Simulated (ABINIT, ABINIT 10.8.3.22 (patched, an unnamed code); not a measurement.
# Ca2Pb (Fm-3m): changed settings of a GW run in ABINIT

Aim: change inputs of a GW run on Ca2Pb (Fm-3m) and see what moves.

Method: LDA and many-body steps on it, plane waves, in ABINIT 10.8.3.22 (patched build).

### Step 1. The starting structure

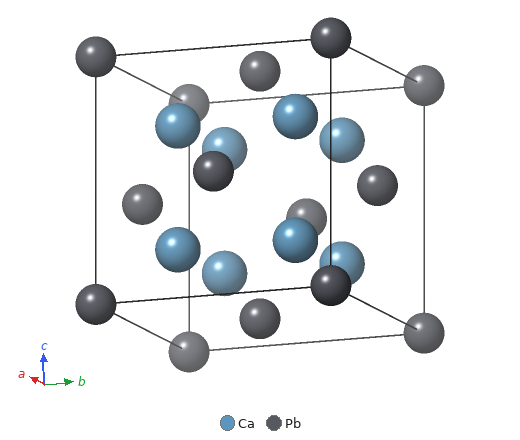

The cell as given, from a free direction (calcium blue, lead dark grey). This picture shows the conventional cell, with its axes. Some periodic images of atoms are drawn too.

As a file:

```cif
data_structure
_symmetry_space_group_name_H-M 'P 1'
_symmetry_Int_Tables_number 1
_cell_length_a 5.3762
_cell_length_b 5.3762
_cell_length_c 5.3762
_cell_angle_alpha 60.000
_cell_angle_beta 60.000
_cell_angle_gamma 60.000
_cell_volume 109.88
loop_
_atom_site_label
_atom_site_type_symbol
_atom_site_fract_x
_atom_site_fract_y
_atom_site_fract_z
_atom_site_occupancy
Ca1 Ca 0.75000 0.75000 0.75000 1
Ca2 Ca 0.25000 0.25000 0.25000 1
Pb3 Pb 0.00000 0.00000 0.00000 1
```

The cell and positions are those that the Materials Project relaxed with its own functionals (PBE, PBE+U or r2SCAN), kept fixed. Spin-orbit coupling is left out unless a step names it.

### Step 2. Screening, 2×2×2 mesh, 89 bands, screening to 114.3 eV

This step: ABINIT 10.8.3.22 (patched build); RPA screening on LDA, plane waves, norm-conserving pseudopotentials.

The RPA dielectric matrix is built and inverted for each q.

Input file run.abi:

```
acell 3*1.0 Angstrom
rprim 
  0.000000000000 3.801573480000 3.801573480000
  3.801573480000 0.000000000000 3.801573480000
  3.801573480000 3.801573480000 0.000000000000
ntypat 2
znucl 20 82
natom 3
typat 1 1 2
xred 
  0.750000000000 0.750000000000 0.750000000000
  0.250000000000 0.250000000000 0.250000000000
  0.000000000000 0.000000000000 0.000000000000
pp_dirpath "pseudos"
pseudos "Ca.upf, Pb.upf"
ecut 30
ngkpt 2 2 2
nshiftk 1
shiftk 0 0 0
kptopt 1
chksymbreak 0
istwfk *1
occopt 1
irdwfk 1
optdriver 3
nband 89
ecuteps 4.2
inclvkb 2
awtr 1
symchi 1
indata_prefix "in"
outdata_prefix "out"
tmpdata_prefix "tmp"
```

Launch:

```bash
abinit run.abi > log
```

Output:

```text
.Version 10.8.3.22 of ABINIT. v10.8.2 released Aug 2026.

 Symmetries : space group Fm -3 m (#225); Bravais cF (face-center cubic)
[... echo of the input left out ...]
== DATASET  1 ==================================================================
-   mpi_nproc: 1, omp_nthreads: -1 (-1 if OMP is not activated)

--- !DatasetInfo
iteration_state: {dtset: 1, }
dimensions: {natom: 3, nkpt: 3, mband: 89, nsppol: 1, nspinor: 1, nspden: 1, mpw: 5817, }
cutoff_energies: {ecut:  30.0, pawecutdg:  -1.0, }
electrons: {nelect:   3.40000000E+01, charge:   0.00000000E+00, occopt:   1.00000000E+00, tsmear:   1.00000000E-02, }

 SCREENING: Calculation of the susceptibility and dielectric matrices

 Based on a program developped by R.W. Godby, V. Olevano, G. Onida, and L. Reining.
 Incorporated in ABINIT by V. Olevano, G.-M. Rignanese, and M. Torrent.
.Using double precision arithmetic ; gwpc =  8

[... cell and pseudopotentials left out ...]
--------------------------------------------------------------------------------

 ==== K-mesh for the wavefunctions ====
 Number of points in the irreducible wedge :     3
[... list of points left out ...]
 Together with 48 symmetry operations and time-reversal symmetry
 yields     8 points in the full Brillouin Zone.

 ==== Q-mesh for the screening function ====
 Number of points in the irreducible wedge :     3
[... list of points left out ...]
 Together with 48 symmetry operations and time-reversal symmetry
 yields     8 points in the full Brillouin Zone.

 setmesh: FFT mesh size selected  =    36x   36x   36
          total number of points  =        46656

 vcoul_init : cutoff-mode = AUXILIARY_FUNCTION
 q-points for optical limit:   1
     1)      0.000010    0.000020    0.000030

- screening: taking advantage of time-reversal symmetry
- Maximum band index for partially occupied states nbvw = 17
- Remaining bands to be divided among processors   nbcw = 72
- Number of bands treated by each node ~72

 Number of electrons calculated from density =   34.0000; Expected =   34.0000
 average of density, n =  0.045852
 r_s =    1.7332
 omega_plasma =   20.6555 [eV]

 calculating chi0 at frequencies [eV] :
  1    0.000000E+00    0.000000E+00
  2    0.000000E+00    2.065555E+01

--------------------------------------------------------------------------------
  q-point number  1        q = ( 0.000000, 0.000000, 0.000000) [r.l.u.]
--------------------------------------------------------------------------------
[... chi0 elements left out ...]
 For q-point:  0.000010 0.000020 0.000030
  dielectric constant =  56.9014
  dielectric constant without local fields =  74.3444

  Average fulfillment of the sum rule on Im[epsilon] for q-point    1 :     57.24  [%]
[... wings left out ...]
  q-point number  2        q = ( 0.500000, 0.000000, 0.000000) [r.l.u.]
--------------------------------------------------------------------------------
[... chi0 elements left out ...]
  Average fulfillment of the sum rule on Im[epsilon] for q-point    2 :     65.66  [%]

 [... 1 further q-points ...]
```

The job ended after 22 s (1 MPI rank of Arm Neoverse V1, shared host; peak memory 0.31 GiB).

Numbers from this step:

| Quantity | Value |
| --- | --- |
| ε∞ with local fields, on this mesh, along the program's q direction | 56.90 |
| the same without local fields | 74.34 |
| plasma frequency | 20.66 eV |
| plane waves in the screening matrix | 307 |

Local fields lower ε∞ by 23 %. On a Γ-centred mesh this coarse the value itself is usually too large, while a short band sum pulls it down.

### Step 3. Base

The self-energy is evaluated for the states that the input lists, and the levels follow from it, in one-shot runs by the linearised quasiparticle equation.

This step: G0W0 on LDA, plane waves, norm-conserving pseudopotentials.

Changes to run.abi since step 2:

```diff
@@ -24,8 +24,19 @@
 irdwfk 1
-optdriver 3
+optdriver 4
 nband 89
+gwcalctyp 0
+ecutsigx 30
+symsigma 1
+nkptgw 3
+kptgw 
+  0.5000000000 0.0000000000 0.0000000000
+  0.5000000000 0.5000000000 0.0000000000
+  0.0000000000 0.0000000000 0.0000000000
+bdgw 
+  16 20
+  16 19
+  15 20
 ecuteps 4.2
-inclvkb 2
-awtr 1
-symchi 1
+irdscr 1
+ppmodel 1
 indata_prefix "in"
```

Launch:

```bash
abinit run.abi > log
```

Output:

```text
.Version 10.8.3.22 of ABINIT. v10.8.2 released Aug 2026.

 Symmetries : space group Fm -3 m (#225); Bravais cF (face-center cubic)
[... echo of the input left out ...]
== DATASET  1 ==================================================================
-   mpi_nproc: 1, omp_nthreads: -1 (-1 if OMP is not activated)

--- !DatasetInfo
iteration_state: {dtset: 1, }
dimensions: {natom: 3, nkpt: 3, mband: 89, nsppol: 1, nspinor: 1, nspden: 1, mpw: 5817, }
cutoff_energies: {ecut:  30.0, pawecutdg:  -1.0, }
electrons: {nelect:   3.40000000E+01, charge:   0.00000000E+00, occopt:   1.00000000E+00, tsmear:   1.00000000E-02, }

 SIGMA: Calculation of the GW corrections

 Based on a program developped by R.W. Godby, V. Olevano, G. Onida, and L. Reining.
 Incorporated in ABINIT by V. Olevano, G.-M. Rignanese, and M. Torrent.
.Using double precision arithmetic ; gwpc =  8

[... cell and pseudopotentials left out ...]
--------------------------------------------------------------------------------

 ==== K-mesh for the wavefunctions ====
 Number of points in the irreducible wedge :     3
[... list of points left out ...]
 Together with 48 symmetry operations and time-reversal symmetry
 yields     8 points in the full Brillouin Zone.

 ==== Q-mesh for screening function ====
 Number of points in the irreducible wedge :     3
[... list of points left out ...]
 Together with 48 symmetry operations and time-reversal symmetry
 yields     8 points in the full Brillouin Zone.

 vcoul_init : cutoff-mode = AUXILIARY_FUNCTION
 q-points for optical limit:   1
     1)      0.000010    0.000020    0.000030
 setmesh: FFT mesh size selected  =    50x   50x   50
          total number of points  =       125000

 Number of electrons calculated from density =   34.0000; Expected =   34.0000
 average of density, n =  0.045852
 r_s =    1.7332
 omega_plasma =   20.6555 [eV]

 === KS Band Gaps ===
  >>>> For spin  1
   Minimum direct gap =   0.7222 [eV], located at k-point      :   0.5000  0.5000  0.0000
   Fundamental gap    =   0.6721 [eV], Top of valence bands at :   0.5000  0.0000  0.0000
                                       Bottom of conduction at :   0.5000  0.5000  0.0000
 SIGMA fundamental parameters:
 PLASMON POLE MODEL  1
 number of plane-waves for SigmaX                 5817
 number of plane-waves for SigmaC and W            307
 number of plane-waves for wavefunctions          5817
 number of bands                                    89
 number of independent spin polarizations            1
 number of spinorial components                      1
 number of k-points in IBZ                           3
 number of q-points in IBZ                           3
 number of symmetry operations                      48
 number of k-points in BZ                            8
 number of q-points in BZ                            8
 number of frequencies for dSigma/dE                 9
 frequency step for dSigma/dE [eV]                0.25
 number of omega for Sigma on real axis              0
 max omega for Sigma on real axis  [eV]           0.00
 zcut for avoiding poles [eV]                     0.10

 EPSILON^-1 parameters (SCR file):
 dimension of the eps^-1 matrix on file            307
 dimension of the eps^-1 matrix used               307
 number of plane-waves for wavefunctions          5817
 number of bands                                    89
 number of q-points in IBZ                           3
 number of frequencies                               2
 number of real frequencies                          1
 number of imag frequencies                          1

 matrix elements of self-energy operator (all in [eV])

 Perturbative Calculation

--- !SelfEnergy_ee
iteration_state: {dtset: 1, }
kpoint     : [   0.500,    0.000,    0.000, ]
spin       : 1
KS_gap     :    2.080
QP_gap     :    2.738
Delta_QP_KS:    0.659
data: !SigmaeeData |
     Band     E0 <VxcDFT>   SigX SigC(E0)      Z dSigC/dE  Sig(E)    E-E0       E
       16   3.272 -10.570 -11.729   1.163   0.780  -0.282 -10.567   0.004   3.276
       17   3.272 -10.570 -11.729   1.163   0.780  -0.282 -10.567   0.004   3.276
       18   5.351  -9.165  -4.494  -3.819   0.778  -0.286  -8.503   0.662   6.014
       19   5.525 -10.666  -5.051  -4.209   0.762  -0.313  -9.595   1.071   6.596
       20   5.525 -10.666  -5.051  -4.209   0.762  -0.313  -9.595   1.071   6.596

--- !SelfEnergy_ee
iteration_state: {dtset: 1, }
kpoint     : [   0.500,    0.500,    0.000, ]
spin       : 1
KS_gap     :    0.722
QP_gap     :    1.502
Delta_QP_KS:    0.780
data: !SigmaeeData |
     Band     E0 <VxcDFT>   SigX SigC(E0)      Z dSigC/dE  Sig(E)    E-E0       E
       16   3.222  -9.967 -11.595   1.325   0.782  -0.278 -10.204  -0.238   2.984
[...]
--- !SelfEnergy_ee
iteration_state: {dtset: 1, }
kpoint     : [   0.000,    0.000,    0.000, ]
spin       : 1
KS_gap     :    1.100
QP_gap     :    1.473
Delta_QP_KS:    0.372
data: !SigmaeeData |
     Band     E0 <VxcDFT>   SigX SigC(E0)      Z dSigC/dE  Sig(E)    E-E0       E
[...]
18   4.156  -8.714  -4.718  -3.383   0.792  -0.263  -8.229   0.485   4.641
       19   5.088 -11.732  -5.682  -4.292   0.757  -0.321 -10.401   1.332   6.420
       20   5.088 -11.732  -5.682  -4.292   0.757  -0.321 -10.401   1.332   6.420

 New Fermi energy :        1.426165E-01 Ha ,    3.880793E+00 eV

 === QP Band Gaps ===
  >>>> For spin  1
   Minimum direct gap =   1.4728 [eV], located at k-point      :   0.0000  0.0000  0.0000
   Fundamental gap    =   1.2105 [eV], Top of valence bands at :   0.5000  0.0000  0.0000
                                       Bottom of conduction at :   0.5000  0.5000  0.0000

== END DATASET(S) ==============================================================
================================================================================

 -outvars: echo values of variables after computation  --------
           etotal      0.0000000000E+00
            nband          89
             nkpt           3
          spgroup         225
 [... the other variables as echoed above ...]

 Calculation completed.
```

The job ended after 27 s (1 MPI rank; peak memory 0.34 GiB).

Numbers from this step:

```yaml
g0w0_gap_on_the_points_computed: 1.21 eV
starting_gap_on_the_mesh: 0.6721 eV
k_of_the_valence_top: 0.5, 0, 0
k_of_the_conduction_bottom: 0.5, 0.5, 0
z_at_the_valence_top: 0.78
z_at_the_conduction_bottom: 0.786
least_direct_g0w0_gap_on_the_computed_points: 1.473 eV
```

The gap on the mesh goes from 0.67 eV to 1.21 eV, a correction of +0.54 eV.

### Step 4. Scissors in G

Changes to run.abi since step 3:

```diff
@@ -41,2 +41,3 @@
 ppmodel 1
+mbpt_sciss 0.5 eV
 indata_prefix "in"
```

Launch:

```bash
abinit run.abi > log
```

Output:

```text
.Version 10.8.3.22 of ABINIT. v10.8.2 released Aug 2026.

 Symmetries : space group Fm -3 m (#225); Bravais cF (face-center cubic)
[... echo of the input left out ...]
== DATASET  1 ==================================================================
-   mpi_nproc: 1, omp_nthreads: -1 (-1 if OMP is not activated)

--- !DatasetInfo
iteration_state: {dtset: 1, }
dimensions: {natom: 3, nkpt: 3, mband: 89, nsppol: 1, nspinor: 1, nspden: 1, mpw: 5817, }
cutoff_energies: {ecut:  30.0, pawecutdg:  -1.0, }
electrons: {nelect:   3.40000000E+01, charge:   0.00000000E+00, occopt:   1.00000000E+00, tsmear:   1.00000000E-02, }

 SIGMA: Calculation of the GW corrections

 Based on a program developped by R.W. Godby, V. Olevano, G. Onida, and L. Reining.
 Incorporated in ABINIT by V. Olevano, G.-M. Rignanese, and M. Torrent.
.Using double precision arithmetic ; gwpc =  8

[... cell and pseudopotentials left out ...]
--------------------------------------------------------------------------------

 ==== K-mesh for the wavefunctions ====
 Number of points in the irreducible wedge :     3
[... list of points left out ...]
 Together with 48 symmetry operations and time-reversal symmetry
 yields     8 points in the full Brillouin Zone.

 ==== Q-mesh for screening function ====
 Number of points in the irreducible wedge :     3
[... list of points left out ...]
 Together with 48 symmetry operations and time-reversal symmetry
 yields     8 points in the full Brillouin Zone.

 vcoul_init : cutoff-mode = AUXILIARY_FUNCTION
 q-points for optical limit:   1
     1)      0.000010    0.000020    0.000030
 setmesh: FFT mesh size selected  =    50x   50x   50
          total number of points  =       125000

 Number of electrons calculated from density =   34.0000; Expected =   34.0000
[...]
Perturbative Calculation

--- !SelfEnergy_ee
iteration_state: {dtset: 1, }
kpoint     : [   0.500,    0.000,    0.000, ]
spin       : 1
KS_gap     :    2.080
QP_gap     :    2.803
Delta_QP_KS:    0.724
data: !SigmaeeData |
     Band     E0 <VxcDFT>   SigX SigC(E0)      Z dSigC/dE  Sig(E)    E-E0       E
       16   3.272 -10.570 -11.729   1.207   0.782  -0.278 -10.533   0.038   3.310
       17   3.272 -10.570 -11.729   1.207   0.782  -0.278 -10.533   0.038   3.310
       18   5.351  -9.165  -4.494  -3.835   0.779  -0.284  -8.404   0.762   6.113
[...]
--- !SelfEnergy_ee
iteration_state: {dtset: 1, }
kpoint     : [   0.500,    0.500,    0.000, ]
spin       : 1
KS_gap     :    0.722
QP_gap     :    1.565
Delta_QP_KS:    0.843
data: !SigmaeeData |
     Band     E0 <VxcDFT>   SigX SigC(E0)      Z dSigC/dE  Sig(E)    E-E0       E
[...]
--- !SelfEnergy_ee
iteration_state: {dtset: 1, }
kpoint     : [   0.000,    0.000,    0.000, ]
spin       : 1
KS_gap     :    1.100
QP_gap     :    1.527
Delta_QP_KS:    0.426
data: !SigmaeeData |
     Band     E0 <VxcDFT>   SigX SigC(E0)      Z dSigC/dE  Sig(E)    E-E0       E
[...]
19   5.088 -11.732  -5.682  -4.305   0.758  -0.319 -10.288   1.444   6.532
       20   5.088 -11.732  -5.682  -4.305   0.758  -0.319 -10.288   1.444   6.532

 New Fermi energy :        1.449738E-01 Ha ,    3.944939E+00 eV

 === QP Band Gaps ===
  >>>> For spin  1
   Minimum direct gap =   1.5266 [eV], located at k-point      :   0.0000  0.0000  0.0000
   Fundamental gap    =   1.2705 [eV], Top of valence bands at :   0.5000  0.0000  0.0000
                                       Bottom of conduction at :   0.5000  0.5000  0.0000

== END DATASET(S) ==============================================================
================================================================================

 -outvars: echo values of variables after computation  --------
           etotal      0.0000000000E+00
            nband          89
             nkpt           3
          spgroup         225
 [... the other variables as echoed above ...]

 Calculation completed.
```

Elapsed: 27 s, on 1 MPI rank; peak memory 0.34 GiB.

Numbers from this step:

```yaml
g0w0_gap_on_the_points_computed: 1.27 eV
starting_gap_on_the_mesh: 0.6721 eV
k_of_the_valence_top: 0.5, 0, 0
k_of_the_conduction_bottom: 0.5, 0.5, 0
z_at_the_valence_top: 0.782
z_at_the_conduction_bottom: 0.787
least_direct_g0w0_gap_on_the_computed_points: 1.526 eV
```

(Part 1 of 2 ends here.)

[Paths, hosts, dates, memory and timing lines, banners, echoed tables and standing remarks are left out of the program output.]

[Logs are printed without paths, hosts, clocks, repeated set-up lines and the standing remarks that a program may print on its own settings, such as how far it seeks lower states.]

[Runs of the session that timed out or met a known fault of the program may be left out.]

[Hosts, paths, dates, database ids (printed as entryN), source tags and the programs' standing remarks are cut or masked in the printed files.]

[G0W0 gaps are taken among the corrected bands and points alone; a level outside them can change the order at an edge.]

[Where the unnamed code stands beside ABINIT at settings called matched, ABINIT's density can come from a denser mesh and the files from another edition; pairs whose starting gaps differed by over 0.03 eV were left out, so agreement reads better than it is.]
